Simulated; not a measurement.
## Si: 5 runs along one coordinate

System: Si (4 atoms in the cell).
Method: DFT PBE, scalar-relativistic, plane waves, PAW, PAW set soft_1, no spin polarisation.

The 5 runs differ only in the geometry, by an even scaling of the cell at fixed fractional positions. The structure derives from an entry of the Crystallography Open Database.

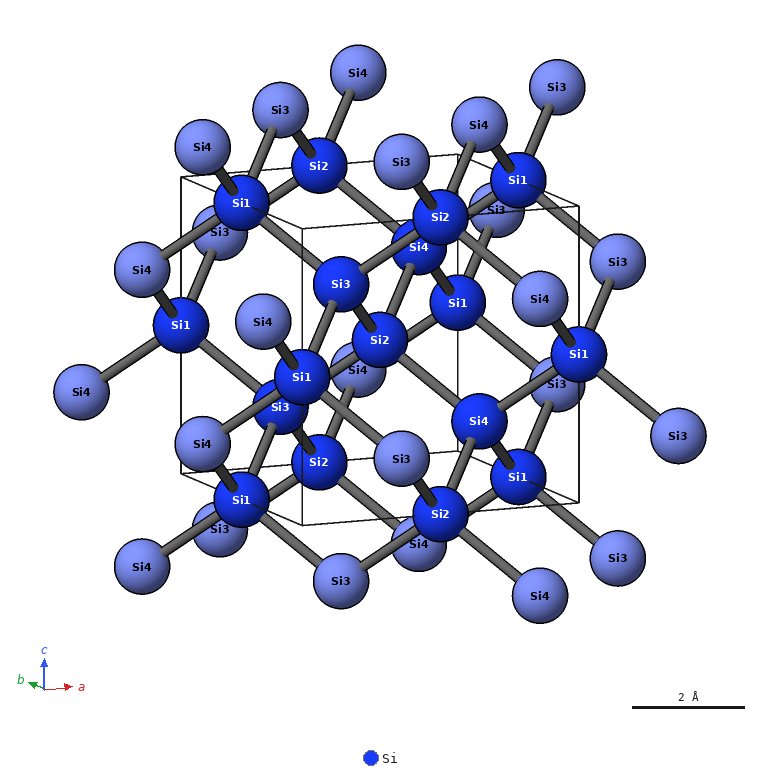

Figure 1. The structure of run 3 (ball-and-stick view of the cell 2 times as large as that of the calculation, set on its symmetry axes, seen slightly off an axis; neighbours outside the cell are drawn fainter; atoms are numbered from 1 in the order of the input).

## Input of run 3
```yaml
crystal:
  lattice:
    - [0.0, -2.7120622449, -2.7120622449]
    - [0.0, 2.7120622449, -2.7120622449]
    - [5.4241244898, 0.0, 0.0]
  atoms:
    - { symbol: Si, position: [0.5, 0.5, 0.0] }
    - { symbol: Si, position: [0.0, 0.0, 0.5] }
    - { symbol: Si, position: [1.0, 0.5, 0.25] }
    - { symbol: Si, position: [0.5, 0.0, 0.75] }
basis:
  ecutwfc: 420
kpoints:
  mp_grid: { grid: [8, 8, 6] }
hamiltonian:
  xc: pbe
  pseudopotentials: { kind: paw, paw: { folder: soft_1 } }
scf:
  occupations: { method: gaussian, width: 0.05 }
output:
  forces: true
  stress: true
  eigenvalues: true
```

Command:
```bash
dft run input.yaml --threads 1 --pin off --max-ram 2048MiB --backend cpu --events-out ev --progress --plain --runs-dir out
```

Run 4 differs from it as follows:
```diff
-    - [0.0, -2.7120622449, -2.7120622449]
-    - [0.0, 2.7120622449, -2.7120622449]
-    - [5.4241244898, 0.0, 0.0]
+    - [0.0, -2.7804312639, -2.7804312639]
+    - [0.0, 2.7804312639, -2.7804312639]
+    - [5.5608625278, 0.0, 0.0]
```

## Results, with one run withheld

| run | volume per atom (Å³) | free energy per atom, from the lowest run given (meV) | pressure (GPa) | gap on the mesh (eV) |
| --- | --- | --- | --- | --- |
| 1 | 18.957 | 31.23 | 7.97 | 0.47 |
| 2 | 19.445 | 11.51 | 5.03 | 0.52 |
| 3 | 19.948 | 0.00 | 2.37 | 0.56 |
| 4 | 21.495 | ? | ? | ? |
| 5 | 22.026 | 25.55 | −5.59 | 0.73 |

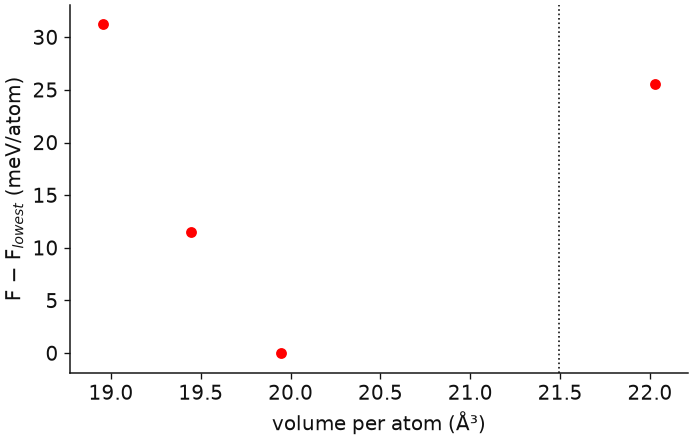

Figure 2. Free energy per atom of the runs given; the dotted line marks run 4.

Fit the runs given and predict run 4.

A quadratic polynomial in V^(−2/3) (the Birch–Murnaghan form), fitted to the 4 runs given, misses them by at most 0.04 meV per atom. With x = V^(−2/3) − 0.13554 Å⁻², it reads F = −1.2679 + 2687 x + 7.1641e+05 x² (meV per atom). At run 4 it gives 9.53 meV per atom, and the run itself gives 9.69. The slope of the fit gives a pressure −dF/dV of −3.97 GPa there, and the run prints −3.95 GPa. The fit has its minimum at 20.463 Å³ per atom, where V d²F/dV² gives 89.1 GPa: the bulk modulus at this level, since symmetry fixes the shape and the positions. The gap on the mesh goes, without turning, from 0.47 eV in run 1 to 0.73 eV in run 5; run 4 has 0.69 eV. These are gaps of this functional on this mesh, which can miss the band edges; they aren't the measured gap.

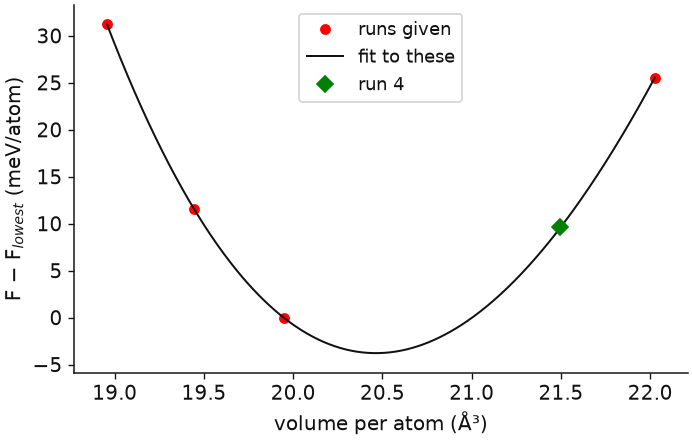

Figure 3. The fit and the withheld run.

## Output, shortened to warnings, some set-up lines, iterations and results (run 4)
```
Basis set: ecut = 420 eV, 1715 PW (Γ), exchange–correlation on 54×54×80 points (8 copies of the dense FFT grid, shifted against one another)
Symmetry: 32 space group operations
k-points: 60 of 384
Initial density: superposition of atomic densities (chi_scale 0.1, normalization cell)
[...]
SCF iter   1: F=—  HF=-2543.473284 eV  |F-HF|=—  |Δ(HF+E_count)|=         —  Δρ=4.23e-2  dr2=1.39e0  ethr=3.10e-3  ⟨swp⟩=7.1  Hψ=5570  notcnv=0
SCF iter   2: F=—  HF=-2543.228918 eV  |F-HF|=—  |Δ(HF+E_count)|=   2.44e-1  Δρ=1.92e-2  dr2=2.51e-1  ethr=3.10e-3  ⟨swp⟩=2.3  Hψ=1523  notcnv=0
SCF iter   3: F=—  HF=-2543.190667 eV  |F-HF|=—  |Δ(HF+E_count)|=   3.83e-2  Δρ=1.20e-3  dr2=8.29e-4  ethr=1.57e-3  ⟨swp⟩=1.9  Hψ=850  notcnv=0
SCF iter   4: F=—  HF=-2543.191342 eV  |F-HF|=—  |Δ(HF+E_count)|=   6.75e-4  Δρ=2.30e-4  dr2=2.59e-5  ethr=5.18e-6  ⟨swp⟩=2.0  Hψ=1311  notcnv=0
SCF iter   5: F=—  HF=-2543.191392 eV  |F-HF|=—  |Δ(HF+E_count)|=   4.95e-5  Δρ=6.48e-5  dr2=3.25e-6  ethr=1.62e-7  ⟨swp⟩=2.1  Hψ=1168  notcnv=0
SCF iter   6: F=—  HF=-2543.191391 eV  |F-HF|=—  |Δ(HF+E_count)|=   6.07e-7  Δρ=1.60e-5  dr2=1.99e-7  ethr=2.03e-8  ⟨swp⟩=1.5  Hψ=863  notcnv=0
SCF iter   7: F=-2543.191391 eV  HF=-2543.191391 eV  |F-HF|=2.96e-10  |Δ(HF+E_count)|=   1.80e-8  Δρ=8.25e-7  dr2=5.05e-10  ethr=6.25e-10  ⟨swp⟩=5.3  Hψ=3239  notcnv=0
SCF 1 converged in 7 iterations: F = -2543.191391 eV  dr2 = 5.05e-10
SCF converged after 7 iterations
Free energy (F): -2543.191391 eV
Harris-Foulkes:  -2543.191391 eV  (|F-HF|=2.96e-10)
Internal energy: -2543.191391 eV  (E = F + TS)
E sigma→0 (E₀):  -2543.191391 eV
Fermi energy:    5.843673 eV
--- Per-component energies (eV) ---
  E_band       = 10.096642
  E_kinetic    = 158.199480
  E_local      = -106.745558  (includes V_loc(G=0)·N_el)
  E_nonlocal   = 89.645529
  E_hartree    = 31.590167
  E_xc         = -223.654493
  E_vxc        = -188.142019  (∫ρ·V_xc dr)
  E_paw        = -2045.861478  (= ΣΔE_a)
  E_vpaw       = -6.041086  (= ΣTr[D̂ρ^β])
  E_aug_tail   = 0.000147  (compensation charges beyond the density's cutoff)
  E_ewald      = -446.365184
  E_smearing   = -0.000000  (= −TS)
  E_closure    = 0.000000  (closes the sum)
  Σ components = -2543.191391   (vs F -2543.191391, Δ=0.00e0)
--- Forces (eV/Å), atoms counted from 1 ---
  atom   1  Si     0.00000000     0.00000000     0.00000000
  atom   2  Si    -0.00000000     0.00000000     0.00000000
  atom   3  Si     0.00000000     0.00000000    -0.00000000
  atom   4  Si    -0.00000000    -0.00000000    -0.00000000
  max |Σ_I F_I| component: 6.94e-18 eV/Å
--- Stress (GPa, compression-positive) ---
       -3.982310       0.000000       0.000000
        0.000000      -3.933842      -0.000000
        0.000000      -0.000000      -3.933842
  P = ⅓ Tr σ = -3.9500 GPa (-39.500 kbar)
```

Time and hardware: 5 timed runs behind this (PBE single point; inputs of 4 atoms) needed 6.3 to 9.6 s of wall time each (median 7 s), on one thread of Arm Neoverse N1. The hosts were shared, so the times are rough. The program was a development build.
